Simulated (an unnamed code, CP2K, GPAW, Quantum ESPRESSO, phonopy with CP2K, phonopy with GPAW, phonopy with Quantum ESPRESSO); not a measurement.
# TlBr (Fm-3m): frozen phonons in the unit cell

Wanted: relaxed cell and Γ modes of TlBr (Fm-3m), from more than one program.

Program: the unnamed code. Level of theory: DFT LDA, scalar-relativistic, plane waves, PAW (first level). Results are calculated unless marked as measured.

### 1. Starting point

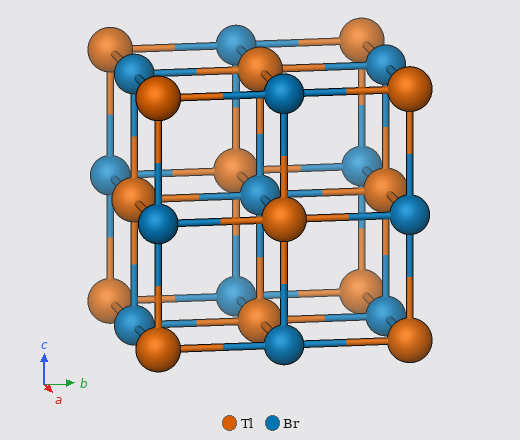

Start, viewed slightly off an axis; thallium orange, bromine blue. This picture shows the conventional cell, with its axes. Some periodic images of atoms are drawn too.

### 2. A probe with smearing

A cheap run with smearing and empty bands tells whether the crystal has a gap, which sets the smearing width and the k meshes later on.

The input, input.yaml:

```yaml
crystal:
  lattice:
    - [-3.34204176, 0.0, 3.34204176]
    - [0.0, 3.34204176, 3.34204176]
    - [-3.34204176, 3.34204176, 0.0]
  atoms:
    - { symbol: Tl, position: [0.0, 0.0, 0.0] }
    - { symbol: Br, position: [0.5, 0.5, 0.5] }
kpoints:
  mp_grid: { grid: [6, 6, 6] }
hamiltonian:
  xc: lda
scf:
  occupations: { method: gaussian, width: 0.1 }
output:
  forces: true
  stress: true
  eigenvalues: true
```

Command:

```sh
$ dft run input.yaml --threads 2 --pin off --max-ram 5120MiB --backend cpu --events-out ev --progress --plain --runs-dir out
```

Numbers of over 12 decimals in the logs are rounded to 6 here.

The log of the run:

```text
Engine: dft, aarch64-unknown-linux-gnu
Pseudopotentials: kind: paw
Pseudopotential: Tl, paw, valence charge 13, recommended cutoff 420 eV (normal), Tl.paw
Pseudopotential: Br, paw, valence charge 7, recommended cutoff 420 eV (normal), Br.paw
Functional definition: SPW92
  exchange = slater_x
  correlation = pw_c
Crystal: 2 atoms, lattice volume = 74.656 Å³
Basis set: ecut = 420 eV, 1459 PW (Γ)
Bands: 14, of which v1, the nominal top of the filled ones, is band 10 counted from 1 (9 counted from 0)
Symmetry: 48 space group operations
Space group: Fm-3m (ITA 225), of the structure as read, at distance tolerance 4.2e-5 Å
k-points: 16 of 216
Non-local potential: Tl, projectors of the file, l = 0: 2, l = 1: 2, l = 2: 2, l = 3: 1
Non-local potential: Br, projectors of the file, l = 0: 2, l = 1: 2, l = 2: 2
PAW form: soft (Blöchl's): semilocal exchange-correlation on the pseudo side does not see the compensation charge
[...]
E_ewald      = -1290.255146
  E_core_change = 0.064950  (= ΣΔE_core)
  E_smearing   = -0.000000  (= −TS)
  E_closure    = -0.000000  (closes the sum)
  Σ components = -13841.818981   (vs F -13841.818981, Δ=0.00e0)
--- Forces (eV/Å), atoms counted from 1 ---
  atom   1  Tl     0.00000000     0.00000000    -0.00000000
  atom   2  Br    -0.00000000    -0.00000000     0.00000000
  max |Σ_I F_I| component: 7.31e-31 eV/Å
--- Stress (GPa, compression-positive) ---
       -2.345592       0.000000       0.000000
       -0.000000      -2.345592       0.000000
       -0.000000       0.000000      -2.345592
  P = ⅓ Tr σ = -2.3456 GPa (-23.456 kbar)
--- Band table (eV; the first three rows and the last of 16) ---
  k-point 0: bands = [... 6 lower, -1.0195, 1.7269, 1.7269, 1.7269, 9.3408, 9.3408, 9.3408, 11.3017]
  k-point 1: bands = [... 6 lower, -1.2958, 1.7634, 1.7634, 2.1066, 7.7676, 8.6234, 8.6234, 10.9972]
  k-point 2: bands = [... 6 lower, -1.7311, 1.8436, 1.8436, 2.8400, 6.0392, 7.6813, 7.6813, 11.2737]
  k-point 15: bands = [... 6 lower, -1.0751, 0.5225, 0.9518, 2.1418, 7.5190, 8.2366, 8.2470, 10.8413]
[key lines of the parts left out:]
SCF converged after 6 iterations
Free energy (F): -13841.818981 eV
Fermi energy:    4.275244 eV
```

The job ended after 0.54 s (2 threads of Arm Neoverse V2, shared host; peak memory 0.31 GiB).

Numbers from this step:

- pressure: -2.346 GPa
- gap on the k-mesh: 1.952 eV
- volume per atom: 37.33 Å³

A gap of 2.0 eV opens on this mesh, so the crystal is taken as an insulator; the start stands at -2.3 GPa.

### 3. Relaxing the cell and atoms

Harmonic phonons need atoms free of forces, and the cell at zero pressure is wanted, so the reference level first brings cell and atoms to rest.

input.yaml, the sections that differ from step 2:

```yaml
scf:
  occupations: { method: gaussian, width: 0.02 }
relax:
  adjacent_minimum: "off"
  f_tol: 0.005
  max_steps: 80
  cell: { stress_tol: 0.05 }
# crystal, kpoints, hamiltonian, output: as in step 2
```

The log of the run:

```text
[...]
Crystal: 2 atoms, lattice volume = 74.656 Å³
Basis set: ecut = 420 eV, 1459 PW (Γ)
Bands: 14, of which v1, the nominal top of the filled ones, is band 10 counted from 1 (9 counted from 0)
Symmetry: 48 space group operations
[...]
k-points: 16 of 216
[...]
SCF iter   1: F=—  HF=-13841.824732 eV  |F-HF|=—  |Δ(HF+E_count)|=         —  Δρ=4.03e-3  dr2=1.19e-2  ethr=1.77e-3  ⟨swp⟩=6.6  Hψ=1286  notcnv=0
[...]
SCF iter   6: F=-13841.818981 eV  HF=-13841.818981 eV  |F-HF|=6.01e-9  |Δ(HF+E_count)|=   1.19e-8  Δρ=3.64e-6  dr2=9.58e-9  ethr=5.00e-10  ⟨swp⟩=5.9  Hψ=1089  notcnv=0
SCF 1 converged in 6 iterations: F = -13841.818981 eV  dr2 = 9.58e-9
[...]
relax step   1: F+E_penalty+E_count = -13841.81898088 eV  Δ(F+E_penalty+E_count) = +0.000e0 eV  max|allowed force component| = 1.193e-29 eV/Å  Δτ_max = 0.0000 Å  P = -2.346 GPa  Ω = 74.656 Å³  (6 SCF iters, dr2 threshold 1.00e-7 eV, accepted)
[...]
relax step   2: F+E_penalty+E_count = -13841.87824153 eV  Δ(F+E_penalty+E_count) = -5.926e-2 eV  max|allowed force component| = 1.538e-29 eV/Å  Δτ_max = 0.0000 Å  P = -1.098 GPa  Ω = 69.371 Å³  energy of the carried Pulay correction = +7.722e-4 eV  (5 SCF iters, dr2 threshold 2.00e-7 eV, accepted)
[...]
relax step   4: F+E_penalty+E_count = -13841.89006422 eV  Δ(F+E_penalty+E_count) = -8.681e-4 eV  max|allowed force component| = 2.136e-30 eV/Å  Δτ_max = 0.0000 Å  P = -0.035 GPa  Ω = 66.298 Å³  energy of the carried Pulay correction = +1.258e-3 eV  (5 SCF iters, dr2 threshold 2.00e-7 eV, accepted)
[...]
relax step   5: F+E_penalty+E_count = -13841.88886028 eV  Δ(F+E_penalty+E_count) = +1.204e-3 eV  max|allowed force component| = 4.010e-30 eV/Å  Δτ_max = 0.0000 Å  P = -0.039 GPa  Ω = 66.298 Å³  stress off target by 3.91e-2 GPa  SCF on the basis re-selected at this cell (its energy is not comparable with the rows above)  (6 SCF iters)
basis re-selected at this cell: Δ(F+E_penalty+E_count) = +1.204e-3 eV, ΔP = -0.004 GPa vs the last step (what re-selecting the basis moved, of the pressure what is left beyond the Pulay correction that the steps carried, after the strain that the cell walked since its last selection, with what the two solves' SCF thresholds leave and, on support functions, any second-order correction that the steps lacked; it is no m [...]
SCF converged after 6 iterations
Free energy (F): -13841.888860 eV
[...]
Internal energy: -13841.888860 eV  (E = F + TS)
E sigma→0 (E₀):  -13841.888860 eV
Fermi energy:    5.623833 eV
[...]
--- Stress (GPa, compression-positive) ---
       -0.039070      -0.000000      -0.000000
        0.000000      -0.039070      -0.000000
       -0.000000      -0.000000      -0.039070
  P = ⅓ Tr σ = -0.0391 GPa (-0.391 kbar)
--- Band table (eV; the first three rows and the last of 16) ---
  k-point 0: bands = [... 6 lower, 0.2534, 2.6770, 2.6770, 2.6770, 11.0604, 11.0604, 11.0604, 12.5881]
  k-point 1: bands = [... 6 lower, -0.2023, 2.7315, 2.7315, 3.2455, 9.2622, 10.1429, 10.1429, 12.3535]
  k-point 2: bands = [... 6 lower, -0.8458, 2.8514, 2.8514, 4.2317, 7.3266, 9.0178, 9.0178, 12.7136]
  k-point 15: bands = [... 6 lower, -0.0240, 1.2158, 1.7329, 3.3185, 8.9768, 9.6797, 9.8437, 12.3709]
--- Relaxed structure (4 steps of the walk, 4 accepted, 1 SCFs on fresh bases) ---
  F+E_penalty+E_count = -13841.88886028 eV   max|allowed force component| = 4.010e-30 eV/Å   (the final SCF, on the basis selected at the relaxed cell)
  cell:  # Å, volume = 66.2978 Å³
    - [-3.212351, 0, 3.212351]
    - [0, 3.212351, 3.212351]
    - [-3.212351, 3.212351, 0]
  atoms:
    - { symbol: Tl, position: [0, 0, 0] }
    - { symbol: Br, position: [0.5, 0.5, 0.5] }
```

Elapsed: 2.6 s, on 2 threads; peak memory 0.33 GiB; 4.9 s of CPU time.

Step by step:

| step | energy less that of the first step (eV) | largest force component (eV/Å) | pressure (GPa) | volume (Å³) |
| --- | --- | --- | --- | --- |
| 1 | 0.0000 | 0.0000 | -2.35 | 74.66 |
| 2 | -0.0593 | 0.0000 | -1.10 | 69.37 |
| 3 | -0.0702 | 0.0000 | 0.37 | 65.31 |
| 4 | -0.0711 | 0.0000 | -0.03 | 66.30 |
| 5* | -0.0699 | 0.0000 | -0.04 | 66.30 |

Relaxation steps marked * repeat the geometry before them on a plane-wave basis chosen anew for their cell, so energy and pressure can jump there.

Forces are held to the 48 operations that the run works with; a distortion that breaks them can't arise in this run.

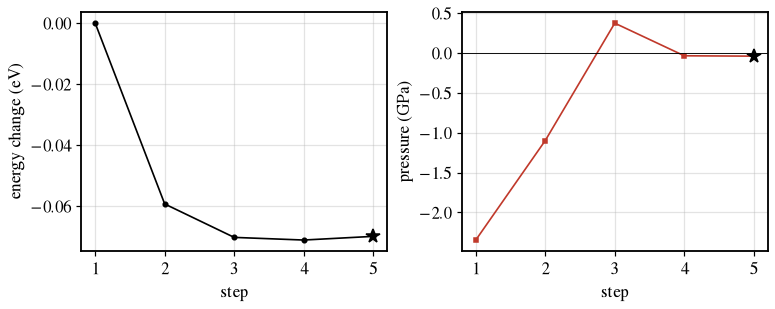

Energy and pressure along the relaxation. Stars mark steps on a basis chosen anew.

| conventional cell, symmetrised | before | after | change |
| --- | --- | --- | --- |
| a (Å) | 6.684 | 6.425 | -3.9 % |
| b (Å) | 6.684 | 6.425 | -3.9 % |
| c (Å) | 6.684 | 6.425 | -3.9 % |
| volume (Å³/atom) | 37.33 | 33.15 | -11.2 % |

Final coordinates:

```xyz
2
Lattice="-3.2124 0.0000 3.2124 0.0000 3.2124 3.2124 -3.2124 3.2124 0.0000" Properties=species:S:1:pos:R:3 pbc="T T T"
Tl    0.0000    0.0000    0.0000
Br   -3.2124    3.2124    3.2124
```

Worked out from the results:

* pressure: -0.03907 GPa
* gap on the k-mesh: 1.496 eV
* volume per atom: 33.15 Å³

### 4. Relaxation

The search is taken up again from its last cell.

input.yaml, the sections that differ from step 3:

```yaml
crystal:
  lattice:
    - [-3.2123508538, 0.0, 3.2123508538]
    - [0.0, 3.2123508538, 3.2123508538]
    - [-3.2123508538, 3.2123508538, 0.0]
  atoms:
    - { symbol: Tl, position: [0.0, 0.0, 0.0] }
    - { symbol: Br, position: [0.5, 0.5, 0.5] }
# kpoints, hamiltonian, scf, output, relax: as in step 3
```

The log of the run:

```text
[...]
Crystal: 2 atoms, lattice volume = 66.298 Å³
Basis set: ecut = 420 eV, 1291 PW (Γ)
Bands: 14, of which v1, the nominal top of the filled ones, is band 10 counted from 1 (9 counted from 0)
Symmetry: 48 space group operations
[...]
k-points: 16 of 216
[...]
SCF iter   1: F=—  HF=-13841.895394 eV  |F-HF|=—  |Δ(HF+E_count)|=         —  Δρ=4.39e-3  dr2=1.36e-2  ethr=1.77e-3  ⟨swp⟩=6.8  Hψ=1289  notcnv=0
[...]
SCF iter   6: F=-13841.888860 eV  HF=-13841.888860 eV  |F-HF|=1.53e-9  |Δ(HF+E_count)|=   6.29e-9  Δρ=1.86e-6  dr2=1.74e-9  ethr=4.04e-10  ⟨swp⟩=3.2  Hψ=970  notcnv=0
SCF 1 converged in 6 iterations: F = -13841.888860 eV  dr2 = 1.74e-9
[...]
relax step   1: F+E_penalty+E_count = -13841.88886028 eV  Δ(F+E_penalty+E_count) = +0.000e0 eV  max|allowed force component| = 3.077e-29 eV/Å  Δτ_max = 0.0000 Å  P = -0.039 GPa  Ω = 66.298 Å³  (6 SCF iters, dr2 threshold 1.00e-7 eV, accepted)
[...]
eigensolver tolerance schedule: the retry pair's looser diagonalisation over-reported the residual by 19302.76 of it (diagonalisation noise at an unbounded share of the residual, at the tolerance the schedule requests for it); recorded, not acted on — ethr = c·dr2/N_el stays at c = 1.0e-1
[...]
SCF 2 converged in 4 iterations: F = -13841.888860 eV  dr2 = 3.76e-12
relax step   2: F+E_penalty+E_count = -13841.88886028 eV  Δ(F+E_penalty+E_count) = -2.801e-10 eV  max|allowed force component| = 1.867e-29 eV/Å  Δτ_max = 0.0000 Å  P = -0.039 GPa  Ω = 66.298 Å³  stress off target by 3.91e-2 GPa  SCF on the basis re-selected at this cell (its energy is not comparable with the rows above)  (4 SCF iters)
basis re-selected at this cell: Δ(F+E_penalty+E_count) = -2.801e-10 eV, ΔP = +0.000 GPa vs the last step (what re-selecting the basis moved, of the pressure what is left beyond the Pulay correction that the steps carried, after the strain that the cell walked since its last selection, with what the two solves' SCF thresholds leave and, on support functions, any second-order correction that the steps lacked; it is no  [...]
SCF converged after 4 iterations
Free energy (F): -13841.888860 eV
[...]
Internal energy: -13841.888860 eV  (E = F + TS)
E sigma→0 (E₀):  -13841.888860 eV
Fermi energy:    5.623834 eV
[...]
--- Stress (GPa, compression-positive) ---
       -0.039069      -0.000000      -0.000000
       -0.000000      -0.039069       0.000000
       -0.000000       0.000000      -0.039069
  P = ⅓ Tr σ = -0.0391 GPa (-0.391 kbar)
--- Band table (eV; the first three rows and the last of 16) ---
  k-point 0: bands = [... 6 lower, 0.2534, 2.6770, 2.6770, 2.6770, 11.0604, 11.0604, 11.0604, 12.5881]
  k-point 1: bands = [... 6 lower, -0.2023, 2.7315, 2.7315, 3.2455, 9.2622, 10.1429, 10.1429, 12.3535]
  k-point 2: bands = [... 6 lower, -0.8458, 2.8514, 2.8514, 4.2317, 7.3266, 9.0178, 9.0178, 12.7136]
  k-point 15: bands = [... 6 lower, -0.0240, 1.2158, 1.7329, 3.3185, 8.9768, 9.6797, 9.8437, 12.3709]
--- Relaxed structure (1 steps of the walk, 1 accepted, 1 SCFs on fresh bases) ---
[...]
cell:  # Å, volume = 66.2978 Å³
    - [-3.2123508538, 0.0, 3.2123508538]
    - [0.0, 3.2123508538, 3.2123508538]
    - [-3.2123508538, 3.2123508538, 0.0]
  atoms:
    - { symbol: Tl, position: [0.0, 0.0, 0.0] }
    - { symbol: Br, position: [0.500000, 0.500000, 0.500000] }
```

Elapsed: 1 s, on 2 threads; peak memory 0.33 GiB; 1.9 s of CPU time.

Little changed from the start: no atom moved by 0.005 Å and no cell edge by 0.1 %.

### 5. Tight relaxation

Linear response wants forces and stress near zero, so the relaxation is tightened. Mesh or smearing change with it, which can move the cell a little.

input.yaml, the sections that differ from step 4:

```yaml
scf:
  occupations: { method: fixed }
relax:
  adjacent_minimum: "off"
  f_tol: 0.001
  max_steps: 60
  cell: { stress_tol: 0.01 }
# crystal, kpoints, hamiltonian, output: as in step 4
```

The log of the run:

```text
[...]
Crystal: 2 atoms, lattice volume = 66.298 Å³
Basis set: ecut = 420 eV, 1291 PW (Γ)
Bands: 14, of which v1, the nominal top of the filled ones, is band 10 counted from 1 (9 counted from 0)
Symmetry: 48 space group operations
[...]
k-points: 16 of 216
[...]
SCF iter   1: F=—  HF=-13841.895774 eV  |F-HF|=—  |Δ(HF+E_count)|=         —  Δρ=4.40e-3  dr2=1.36e-2  ethr=1.77e-3  ⟨swp⟩=5.1  Hψ=1051  notcnv=0  defer=20
[...]
SCF iter   6: F=-13841.888860 eV  HF=-13841.888860 eV  |F-HF|=1.10e-9  |Δ(HF+E_count)|=   5.76e-9  Δρ=1.82e-6  dr2=1.21e-9  ethr=3.86e-10  ⟨swp⟩=6.0  Hψ=1392  notcnv=0
SCF 1 converged in 6 iterations: F = -13841.888860 eV  dr2 = 1.21e-9
[...]
relax step   1: F+E_penalty+E_count = -13841.88886028 eV  Δ(F+E_penalty+E_count) = +0.000e0 eV  max|allowed force component| = 2.321e-29 eV/Å  Δτ_max = 0.0000 Å  P = -0.039 GPa  Ω = 66.298 Å³  (6 SCF iters, dr2 threshold 1.00e-7 eV, accepted)
[...]
relax step   2: F+E_penalty+E_count = -13841.88888484 eV  Δ(F+E_penalty+E_count) = -2.456e-5 eV  max|allowed force component| = 2.163e-29 eV/Å  Δτ_max = 0.0000 Å  P = -0.009 GPa  Ω = 66.221 Å³  energy of the carried Pulay correction = +1.309e-5 eV  (4 SCF iters, dr2 threshold 3.82e-9 eV, accepted)
[...]
relax step   3: F+E_penalty+E_count = -13841.88886150 eV  Δ(F+E_penalty+E_count) = +2.334e-5 eV  max|allowed force component| = 1.433e-29 eV/Å  Δτ_max = 0.0000 Å  P = -0.009 GPa  Ω = 66.221 Å³  stress off target by 8.53e-3 GPa  SCF on the basis re-selected at this cell (its energy is not comparable with the rows above)  (5 SCF iters)
[...]
SCF converged after 5 iterations
Free energy (F): -13841.888861 eV
[...]
Internal energy: -13841.888861 eV  (E = F + TS)
E sigma→0 (E₀):  -13841.888861 eV
Fermi energy:    4.892546 eV
[...]
--- Stress (GPa, compression-positive) ---
       -0.008531       0.000000      -0.000000
        0.000000      -0.008531      -0.000000
       -0.000000      -0.000000      -0.008531
  P = ⅓ Tr σ = -0.0085 GPa (-0.085 kbar)
--- Band table (eV; the first three rows and the last of 16) ---
  k-point 0: bands = [... 6 lower, 0.2668, 2.6870, 2.6870, 2.6870, 11.0782, 11.0782, 11.0782, 12.6015]
  k-point 1: bands = [... 6 lower, -0.1910, 2.7417, 2.7417, 3.2577, 9.2776, 10.1586, 10.1586, 12.3676]
  k-point 2: bands = [... 6 lower, -0.8368, 2.8621, 2.8621, 4.2464, 7.3401, 9.0316, 9.0316, 12.7285]
  k-point 15: bands = [... 6 lower, -0.0134, 1.2231, 1.7411, 3.3310, 8.9919, 9.6942, 9.8603, 12.3871]
--- Relaxed structure (2 steps of the walk, 2 accepted, 1 SCFs on fresh bases) ---
[...]
cell:  # Å, volume = 66.2207 Å³
    - [-3.211106, 0, 3.211106]
    - [0, 3.211106, 3.211106]
    - [-3.211106, 3.211106, 0]
  atoms:
    - { symbol: Tl, position: [0, 0, 0] }
    - { symbol: Br, position: [0.500000, 0.500000, 0.500000] }
```

Wall time 1.4 s (2 threads); peak memory 0.33 GiB.

Little changed from the start: no atom moved by 0.005 Å and no cell edge by 0.1 %.

Numbers from this step:

```
pressure          : -0.008531 GPa
gap on the k-mesh : 1.491 eV
volume per atom   : 33.11 Å³
```

The pressure is down to 0.009 GPa, small enough for phonons.

[end of part 1 of 3]

[Host names and launcher messages were left out of these logs when they were recorded.]

[Logs are printed without paths, hosts, clocks, repeated set-up lines and the standing remarks that a program may print on its own settings, such as how far it seeks lower states.]

[Hosts, paths, dates, database ids (printed as entryN), source tags and the programs' standing remarks are cut or masked in the printed files.]

[This study's Quantum ESPRESSO runs used version 7.5.]
